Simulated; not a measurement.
# NbC (Niobocarbide, Fm-3m): phonons up a ladder of methods

Aim: how much do the phonons of NbC (Niobocarbide, Fm-3m) hang on the functional and the potentials, and what does each cost?

Calculated with an electronic-structure code; DFT PBEsol, scalar-relativistic, plane waves, PAW; PAW set soft_1, in the first sound run; inputs show where later runs differ.

### Step 1. The starting structure

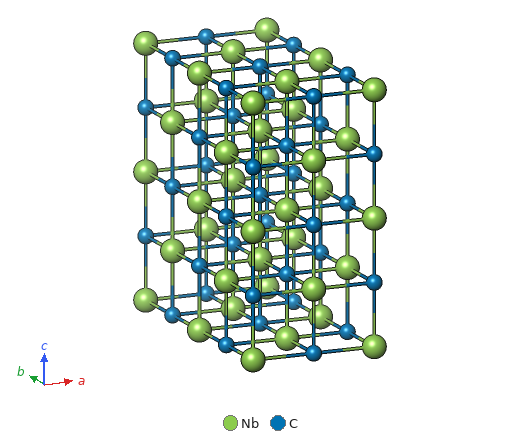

Start, viewed slightly off an axis; niobium green, carbon blue. 1×2×2 cells are drawn. This picture shows the conventional cell, with its axes. Some periodic images of atoms are drawn too.

### Step 2. Relaxation

Harmonic phonons are second derivatives at a point where the forces vanish, and they are wanted at zero stress, so atoms and cell are relaxed first.

input.yaml reads:

```yaml
crystal:
  lattice:
    - [0.0, 2.23455, 2.23455]
    - [2.23455, 0.0, 2.23455]
    - [2.23455, 2.23455, 0.0]
  atoms:
    - { symbol: Nb, position: [0.0, 0.0, 0.0] }
    - { symbol: C, position: [0.5, 0.5, 0.5] }
kpoints:
  mp_grid: { grid: [16, 16, 16] }
hamiltonian:
  xc: pbesol
  pseudopotentials: { kind: paw, paw: { folder: soft_1 }, xc_functional: pbe }
scf:
  occupations: { method: gaussian, width: 0.1 }
output:
  forces: true
  stress: true
  eigenvalues: true
  write_density: true
  write_potential: true
  elf: true
  volumetric_format: npy
relax:
  adjacent_minimum: "off"
  f_tol: 0.005
  max_steps: 80
  cell: { stress_tol: 0.05 }
```

Run with:

```
$ dft run input.yaml --threads 4 --pin off --max-ram 16384MiB --backend cpu --events-out ev --progress --plain --runs-dir out
```

Numbers of over 12 decimals in the logs are rounded to 6 here.

Log:

```text
Engine: dft, aarch64-unknown-linux-gnu
Pseudopotentials: kind: paw
Pseudopotential: Nb, paw, valence charge 13, recommended cutoff 420 eV (normal), soft_1/Nb.paw
Pseudopotential: C, paw, valence charge 4, recommended cutoff 420 eV (normal), soft_1/C.paw
Functional definition: PBEsol
  exchange = pbesol_x
  correlation = pbesol_c
Crystal: 2 atoms, lattice volume = 22.315 Å³
Basis set: ecut = 420 eV, 411 PW (Γ), exchange–correlation on 48×48×48 points (8 copies of the dense FFT grid, shifted against one another)
Bands: 13, of which v1, the nominal top of the filled ones, is band 9 counted from 1 (8 counted from 0)
Symmetry: 48 space group operations
Space group: Fm-3m (ITA 225), of the structure as read, at distance tolerance 2.8e-5 Å
k-points: 145 of 4096
Non-local potential: Nb, projectors of the file, l = 0: 3, l = 1: 2, l = 2: 2, l = 3: 1
Non-local potential: C, projectors of the file, l = 0: 2, l = 1: 2, l = 2: 1
PAW form: soft (Blöchl's): semilocal exchange-correlation on the pseudo side does not see the compensation charge
PAW frozen core: Nb, regenerated for the run's functional, and the local potential with it (the file was generated under x = pbe(κ = 0.804, μ = 0.219515), c = pbe(β = 0.066725))
PAW frozen core: C, regenerated for the run's functional, and the local potential with it (the file was generated under x = pbe(κ = 0.804, μ = 0.219515), c = pbe(β = 0.066725))
PAW one-centre angular grid: Nb, 590 points (default); XC on 64 Gauss nodes
PAW one-centre angular grid: C, 110 points (default); XC on 64 Gauss nodes
Initial density: superposition of atomic densities (chi_scale 0.1, normalization cell, long waves kept (reshape's long-wave potential 0.00 eV rms))
Initial wavefunctions: pseudopotential atomic-orbital guess
Functional: x = pbesol(κ = 0.804, μ = 0.123457), c = pbesol(β = 0.046)
SCF iter   1: F=—  HF=-4745.556440 eV  |F-HF|=—  |Δ(HF+E_count)|=         —  Δρ=1.59e-1  dr2=8.34e0  ethr=3.10e-3  ⟨swp⟩=5.0  Hψ=9147  notcnv=0
preconditioner: auto → none  [metal: Δε(μ)=0.007 eV  Ē_g=10.626 eV  σ=0.100 eV  W_gap=0.04  n_scr=8 (ndim 8)  ℏωp=23.6 eV  f_vac=0.000  D(μ)=0.82/eV (n_scr^D=8)  sad-step TF]
SCF iter   2: F=—  HF=-4744.478777 eV  |F-HF|=—  |Δ(HF+E_count)|=    1.08e0  Δρ=1.13e-1  dr2=4.20e0  ethr=3.10e-3  ⟨swp⟩=2.1  Hψ=3697  notcnv=0  defer=53
SCF iter   3: F=—  HF=-4743.440601 eV  |F-HF|=—  |Δ(HF+E_count)|=    1.04e0  Δρ=1.99e-2  dr2=1.22e-1  ethr=3.10e-3  ⟨swp⟩=2.7  Hψ=3595  notcnv=0  defer=53
SCF iter   4: F=—  HF=-4743.414649 eV  |F-HF|=—  |Δ(HF+E_count)|=   2.60e-2  Δρ=1.23e-3  dr2=1.47e-4  ethr=7.16e-4  ⟨swp⟩=2.0  Hψ=3603  notcnv=0  defer=53
SCF iter   5: F=—  HF=-4743.414816 eV  |F-HF|=—  |Δ(HF+E_count)|=   1.66e-4  Δρ=2.43e-4  dr2=5.91e-6  ethr=8.63e-7  ⟨swp⟩=2.1  Hψ=2615  notcnv=0  defer=53
SCF iter   6: F=—  HF=-4743.414818 eV  |F-HF|=—  |Δ(HF+E_count)|=   1.97e-6  Δρ=1.73e-5  dr2=1.45e-8  ethr=5.88e-10  ⟨swp⟩=8.1  Hψ=12115  notcnv=0
SCF iter   7: F=-4743.414818 eV  HF=-4743.414818 eV  |F-HF|=1.61e-9  |Δ(HF+E_count)|=   1.98e-8  Δρ=2.68e-6  dr2=2.04e-9  ethr=8.56e-11  ⟨swp⟩=4.7  Hψ=9266  notcnv=0
SCF 1 converged in 7 iterations: F = -4743.414818 eV  dr2 = 2.04e-9
  greatest PAW one-centre occupation: 0.998 electrons in one spin orbital (limit 2), on the Nb atom at site 0 (counted from 0), in its partial waves of l = 0
relax step   1: F+E_penalty+E_count = -4743.41481757 eV  Δ(F+E_penalty+E_count) = +0.000e0 eV  max|allowed force component| = 4.700e-30 eV/Å  Δτ_max = 0.0000 Å  P = -4.033 GPa  Ω = 22.315 Å³  (7 SCF iters, dr2 threshold 1.00e-7 eV, accepted)
Crystal: 2 atoms, lattice volume = 21.881 Å³
Initial density: handed on by an earlier stage of this run
Initial wavefunctions: those handed on with the density
iter 1 solved again at ethr=3.89e-5 eV; its pass at ethr=3.10e-3 eV (dr2=6.61e-3 eV) is discarded
SCF iter   1: F=—  HF=-4743.419273 eV  |F-HF|=—  |Δ(HF+E_count)|=         —  Δρ=4.76e-3  dr2=6.28e-3  ethr=3.89e-5  ⟨swp⟩=1.0  Hψ=10801  notcnv=0
preconditioner: auto → none  [metal: Δε(μ)=0.051 eV  Ē_g=9.566 eV  σ=0.100 eV  W_gap=0.28  n_scr=8 (ndim 8)  ℏωp=23.8 eV  f_vac=0.000  D(μ)=0.70/eV (n_scr^D=0)]
SCF iter   2: F=—  HF=-4743.418077 eV  |F-HF|=—  |Δ(HF+E_count)|=   1.20e-3  Δρ=1.90e-3  dr2=1.06e-3  ethr=3.69e-5  ⟨swp⟩=1.2  Hψ=1947  notcnv=0
SCF iter   3: F=—  HF=-4743.417831 eV  |F-HF|=—  |Δ(HF+E_count)|=   2.46e-4  Δρ=2.56e-4  dr2=1.32e-5  ethr=6.23e-6  ⟨swp⟩=1.6  Hψ=2151  notcnv=0
SCF iter   4: F=—  HF=-4743.417828 eV  |F-HF|=—  |Δ(HF+E_count)|=   2.14e-6  Δρ=3.50e-5  dr2=1.35e-7  ethr=7.74e-8  ⟨swp⟩=2.1  Hψ=2334  notcnv=0
iter 5 did not close the SCF: its close was put off for the readings that it lacked (scf_convergence_deferred on its scf_iter line)
SCF iter   5: F=-4743.417829 eV  HF=-4743.417829 eV  |F-HF|=8.42e-10  |Δ(HF+E_count)|=   4.87e-8  Δρ=5.82e-6  dr2=3.36e-9  ethr=7.97e-10  ⟨swp⟩=2.5  Hψ=2938  notcnv=0
SCF iter   6: F=-4743.417829 eV  HF=-4743.417829 eV  |F-HF|=1.40e-10  |Δ(HF+E_count)|=  6.62e-10  Δρ=7.77e-7  dr2=1.67e-10  ethr=1.98e-11  ⟨swp⟩=4.8  Hψ=8807  notcnv=0
SCF 2 converged in 6 iterations: F = -4743.417829 eV  dr2 = 1.67e-10
relax step   2: F+E_penalty+E_count = -4743.41782855 eV  Δ(F+E_penalty+E_count) = -3.011e-3 eV  max|allowed force component| = 1.775e-30 eV/Å  Δτ_max = 0.0000 Å  P = +2.199 GPa  Ω = 21.881 Å³  energy of the carried Pulay correction = +3.844e-4 eV  (6 SCF iters, dr2 threshold 2.00e-7 eV, accepted)
Crystal: 2 atoms, lattice volume = 22.032 Å³
iter 1 solved again at ethr=4.86e-6 eV; its pass at ethr=3.10e-3 eV (dr2=8.26e-4 eV) is discarded
SCF iter   1: F=—  HF=-4743.418887 eV  |F-HF|=—  |Δ(HF+E_count)|=         —  Δρ=1.68e-3  dr2=7.94e-4  ethr=4.86e-6  ⟨swp⟩=1.0  Hψ=10358  notcnv=0
preconditioner: auto → none  [metal: Δε(μ)=0.090 eV  Ē_g=9.484 eV  σ=0.100 eV  W_gap=0.48  n_scr=8 (ndim 8)  ℏωp=23.7 eV  f_vac=0.000  D(μ)=0.72/eV (n_scr^D=0)]
SCF iter   2: F=—  HF=-4743.418736 eV  |F-HF|=—  |Δ(HF+E_count)|=   1.51e-4  Δρ=6.73e-4  dr2=1.34e-4  ethr=4.67e-6  ⟨swp⟩=1.2  Hψ=1950  notcnv=0
SCF iter   3: F=—  HF=-4743.418705 eV  |F-HF|=—  |Δ(HF+E_count)|=   3.14e-5  Δρ=9.05e-5  dr2=1.65e-6  ethr=7.88e-7  ⟨swp⟩=1.6  Hψ=2155  notcnv=0
iter 4 did not close the SCF: its close was put off for the readings that it lacked (scf_convergence_deferred on its scf_iter line)
SCF iter   4: F=-4743.418705 eV  HF=-4743.418705 eV  |F-HF|=8.59e-10  |Δ(HF+E_count)|=   3.25e-7  Δρ=1.25e-5  dr2=1.75e-8  ethr=9.71e-9  ⟨swp⟩=2.1  Hψ=2370  notcnv=0
iter 5 did not close the SCF: its close was put off for the readings that it lacked (scf_convergence_deferred on its scf_iter line)
SCF iter   5: F=-4743.418705 eV  HF=-4743.418705 eV  |F-HF|=8.09e-11  |Δ(HF+E_count)|=   6.24e-9  Δρ=2.00e-6  dr2=3.91e-10  ethr=1.03e-10  ⟨swp⟩=2.3  Hψ=2812  notcnv=0
SCF iter   6: F=-4743.418705 eV  HF=-4743.418705 eV  |F-HF|=1.82e-11  |Δ(HF+E_count)|=  9.73e-11  Δρ=2.77e-7  dr2=2.15e-11  ethr=2.30e-12  ⟨swp⟩=4.1  Hψ=8150  notcnv=0
SCF 3 converged in 6 iterations: F = -4743.418705 eV  dr2 = 2.15e-11
relax step   3: F+E_penalty+E_count = -4743.41870474 eV  Δ(F+E_penalty+E_count) = -8.762e-4 eV  max|allowed force component| = 1.578e-30 eV/Å  Δτ_max = 0.0000 Å  P = -0.044 GPa  Ω = 22.032 Å³  energy of the carried Pulay correction = +2.496e-4 eV  (6 SCF iters, dr2 threshold 2.00e-7 eV, accepted)
[...]
relax step   4: F+E_penalty+E_count = -4743.41846501 eV  Δ(F+E_penalty+E_count) = +2.397e-4 eV  max|allowed force component| = 2.597e-30 eV/Å  Δτ_max = 0.0000 Å  P = -0.059 GPa  Ω = 22.032 Å³  stress off target by 5.93e-2 GPa  SCF on the basis re-selected at this cell (its energy is not comparable with the rows above)  (8 SCF iters)
[...]
relax step   5: F+E_penalty+E_count = -4743.41846938 eV  Δ(F+E_penalty+E_count) = -4.370e-6 eV  max|allowed force component| = 2.334e-30 eV/Å  Δτ_max = 0.0000 Å  P = -0.001 GPa  Ω = 22.028 Å³  energy of the carried Pulay correction = +3.617e-6 eV  (7 SCF iters, accepted)
iter 1 solved again at ethr=2.57e-8 eV; its pass at ethr=3.10e-3 eV (dr2=4.37e-6 eV) is discarded
SCF iter   1: F=—  HF=-4743.418461 eV  |F-HF|=—  |Δ(HF+E_count)|=         —  Δρ=1.50e-6  dr2=1.87e-10  ethr=2.57e-8  ⟨swp⟩=3.2  Hψ=15099  notcnv=0
eigensolver tolerance schedule: the retry pair's looser diagonalisation over-reported the residual by 23360.76 of it (diagonalisation noise at 0.24 of the residual, at the tolerance the schedule requests for it); recorded, not acted on — ethr = c·dr2/N_el stays at c = 1.0e-1
preconditioner: auto → none  [metal: Δε(μ)=0.082 eV  Ē_g=9.491 eV  σ=0.100 eV  W_gap=0.44  n_scr=8 (ndim 8)  ℏωp=23.7 eV  f_vac=0.000  D(μ)=0.71/eV (n_scr^D=0)]
SCF iter   2: F=—  HF=-4743.418460 eV  |F-HF|=—  |Δ(HF+E_count)|=   1.51e-6  Δρ=7.21e-7  dr2=3.43e-11  ethr=1.10e-12  ⟨swp⟩=2.9  Hψ=3838  notcnv=0
iter 3 did not close the SCF: its close was put off for the readings that it lacked (scf_convergence_deferred on its scf_iter line)
SCF iter   3: F=-4743.418460 eV  HF=-4743.418460 eV  |F-HF|=1.82e-12  |Δ(HF+E_count)|=  1.09e-11  Δρ=3.91e-7  dr2=7.99e-12  ethr=1.00e-12  ⟨swp⟩=1.0  Hψ=1885  notcnv=0
iter 4 did not close the SCF: its close was put off for the readings that it lacked (scf_convergence_deferred on its scf_iter line)
SCF iter   4: F=-4743.418460 eV  HF=-4743.418460 eV  |F-HF|=9.09e-13  |Δ(HF+E_count)|=  5.46e-12  Δρ=2.01e-8  dr2=1.11e-13  ethr=1.00e-12  ⟨swp⟩=1.0  Hψ=1885  notcnv=0
iter 5 did not close the SCF: its close was put off for the readings that it lacked (scf_convergence_deferred on its scf_iter line)
SCF iter   5: F=-4743.418460 eV  HF=-4743.418460 eV  |F-HF|=9.09e-13  |Δ(HF+E_count)|=  9.09e-13  Δρ=5.76e-9  dr2=6.98e-15  ethr=1.00e-12  ⟨swp⟩=1.0  Hψ=1885  notcnv=0
iter 6 did not close the SCF: its close was put off for the readings that it lacked (scf_convergence_deferred on its scf_iter line)
SCF iter   6: F=-4743.418460 eV  HF=-4743.418460 eV  |F-HF|=0.00e0  |Δ(HF+E_count)|=    0.00e0  Δρ=2.57e-9  dr2=1.79e-15  ethr=1.00e-12  ⟨swp⟩=1.0  Hψ=1885  notcnv=0
SCF iter   7: F=-4743.418460 eV  HF=-4743.418460 eV  |F-HF|=9.09e-13  |Δ(HF+E_count)|=  9.09e-13  Δρ=9.94e-10  dr2=2.73e-16  ethr=1.00e-12  ⟨swp⟩=1.9  Hψ=4725  notcnv=0
SCF 6 converged in 7 iterations: F = -4743.418460 eV  dr2 = 2.73e-16
relax step   6: F+E_penalty+E_count = -4743.41845952 eV  Δ(F+E_penalty+E_count) = +9.856e-6 eV  max|allowed force component| = 2.531e-30 eV/Å  Δτ_max = 0.0000 Å  P = -0.001 GPa  Ω = 22.028 Å³  stress off target by 7.86e-4 GPa  SCF on the basis re-selected at this cell (its energy is not comparable with the rows above)  (7 SCF iters)
basis re-selected at this cell: Δ(F+E_penalty+E_count) = +9.856e-6 eV, ΔP = -0.000 GPa vs the last step (what re-selecting the basis moved, of the pressure what is left beyond the Pulay correction that the steps carried, after the strain that the cell walked since its last selection, with what the two solves' SCF thresholds leave and, on support functions, any second-order correction that the steps lacked; it is no m [...]
SCF converged after 7 iterations
Free energy (F): -4743.418460 eV
Harris-Foulkes:  -4743.418460 eV  (|F-HF|=9.09e-13)
Internal energy: -4743.414888 eV  (E = F + TS)
E sigma→0 (E₀):  -4743.416674 eV
Entropy (-TS):   -0.003572 eV (-1.786 meV/atom)
Fermi energy:    18.948956 eV
--- Per-component energies (eV) ---
  E_band       = -29.351197
  E_kinetic    = 460.959988
  E_local      = -641.021763  (includes V_loc(G=0)·N_el)
  E_nonlocal   = 117.318100
  E_hartree    = 209.427481
  E_xc         = -213.169449
  E_vxc        = -260.311383  (∫ρ·V_xc dr)
  E_paw        = -3121.394169  (= ΣΔE_a)
  E_vpaw       = -125.151146  (= ΣTr[D̂ρ^β])
  E_aug_tail   = 0.000047  (compensation charges beyond the density's cutoff)
  E_ewald      = -1555.744932
  E_core_change = 0.209810  (= ΣΔE_core)
  E_smearing   = -0.003572  (= −TS)
  E_closure    = 0.000000  (closes the sum)
  Σ components = -4743.418460   (vs F -4743.418460, Δ=0.00e0)
--- Forces (eV/Å), atoms counted from 1 ---
  atom   1  Nb    -0.00000000    -0.00000000    -0.00000000
  atom   2  C      0.00000000    -0.00000000    -0.00000000
  max |Σ_I F_I| component: 2.30e-30 eV/Å
--- Stress (GPa, compression-positive) ---
       -0.000786      -0.000000      -0.000000
       -0.000000      -0.000786       0.000000
       -0.000000      -0.000000      -0.000786
  P = ⅓ Tr σ = -0.0008 GPa (-0.008 kbar)
--- Band table (eV; the first three rows and the last of 145) ---
  k-point 0: bands = [... 5 lower, 17.6153, 17.6153, 17.6153, 18.7608, 18.7608, 18.7608, 19.3318, 19.3318]
  k-point 1: bands = [... 5 lower, 17.1538, 17.4543, 17.4543, 18.1571, 18.1571, 19.0257, 20.2970, 20.2970]
  k-point 2: bands = [... 5 lower, 16.2632, 16.6659, 16.6659, 18.2244, 18.2244, 19.4035, 21.6083, 21.6083]
  k-point 144: bands = [... 5 lower, 14.2751, 14.5423, 14.5423, 20.5386, 20.5386, 22.3022, 24.2738, 24.5410]
--- Relaxed structure (4 steps of the walk, 4 accepted, 2 SCFs on fresh bases) ---
  F+E_penalty+E_count = -4743.41845952 eV   max|allowed force component| = 2.531e-30 eV/Å   (the final SCF, on the basis selected at the relaxed cell)
  cell:  # Å, volume = 22.0283 Å³
    - [0, 2.224933, 2.224933]
    - [2.224933, 0, 2.224933]
    - [2.224933, 2.224933, 0]
  atoms:
    - { symbol: Nb, position: [0, 0, 0] }
    - { symbol: C, position: [0.5, 0.5, 0.5] }
```

Elapsed: 5.6 s, on 4 threads of Arm Neoverse V1, shared host; peak memory 0.35 GiB.

Step by step:

```csv
step,energy less that of the first step (eV),largest force component (eV/Å),pressure (GPa),volume (Å³)
1,0.0000,0.0000,-4.03,22.32
2,-0.0030,0.0000,2.20,21.88
3,-0.0039,0.0000,-0.04,22.03
4*,-0.0036,0.0000,-0.06,22.03
5,-0.0037,0.0000,0.00,22.03
6*,-0.0036,0.0000,0.00,22.03
```

Relaxation steps marked * repeat the geometry before them on a plane-wave basis chosen anew for their cell, so energy and pressure can jump there.

Forces are held to the 48 operations that the run works with; a distortion that breaks them can't arise in this run.

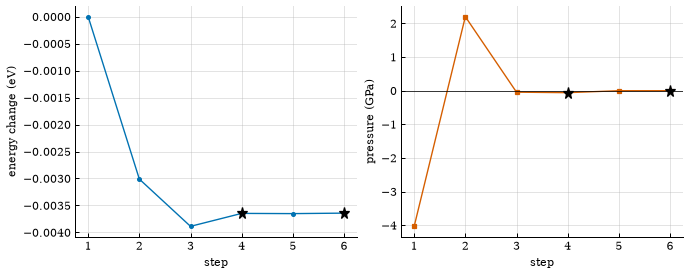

Energy and pressure along the relaxation. Stars mark steps on a basis chosen anew.

```csv
"conventional cell, symmetrised",before,after,change
a (Å),4.469,4.450,-0.4 %
b (Å),4.469,4.450,-0.4 %
c (Å),4.469,4.450,-0.4 %
volume (Å³/atom),11.16,11.01,-1.3 %
```

Final coordinates:

```xyz
2
Lattice="0.0000 2.2249 2.2249 2.2249 0.0000 2.2249 2.2249 2.2249 0.0000" Properties=species:S:1:pos:R:3 pbc="T T T"
Nb    0.0000    0.0000    0.0000
C     2.2249    2.2249    2.2249
```

This step gave:

```
pressure          : -7.86e-4 GPa
volume per atom   : 11.01 Å³
gap on the k-mesh : 0 eV
```

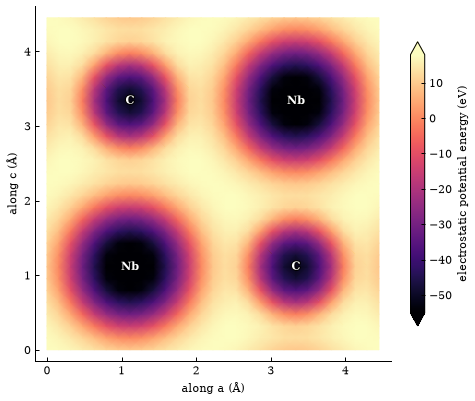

Electrostatic potential energy in the ac plane of the conventional cell at fractional y = 0.000, with atoms of Nb and C within 0.2 Å of it. With pseudopotentials it is smooth inside the atoms' cores, unlike the true potential. The map starts off the cell's origin, so that atoms lie inside it.

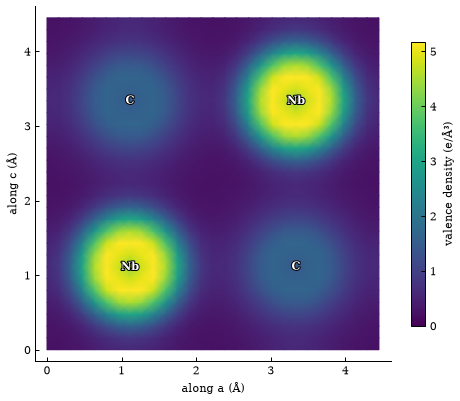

Valence density in the ac plane of the conventional cell at fractional y = 0.000, with atoms of Nb and C within 0.2 Å of it. It is the smooth field of the valence electrons, not physical close to the nuclei. The map starts off the cell's origin, so that atoms lie inside it.

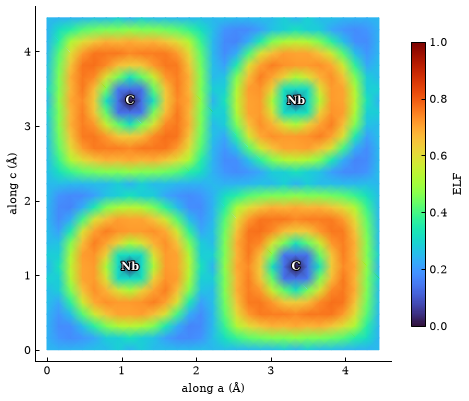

ELF in the ac plane of the conventional cell at fractional y = 0.000, with atoms of Nb and C within 0.2 Å of it. It is the smooth field of the valence electrons, not physical close to the nuclei. The map starts off the cell's origin, so that atoms lie inside it.

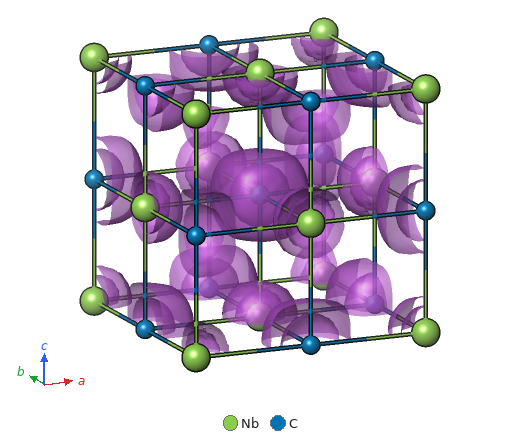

Surface of ELF = 0.7.

In this step the volume went from 11.16 to 11.01 Å³/atom.

(Continued in part 2 of 3.)

[Logs are printed without paths, hosts, clocks, repeated set-up lines and the standing remarks that a program may print on its own settings, such as how far it seeks lower states.]

[Hosts, paths, dates, database ids (printed as entryN), source tags and the programs' standing remarks are cut or masked in the printed files.]
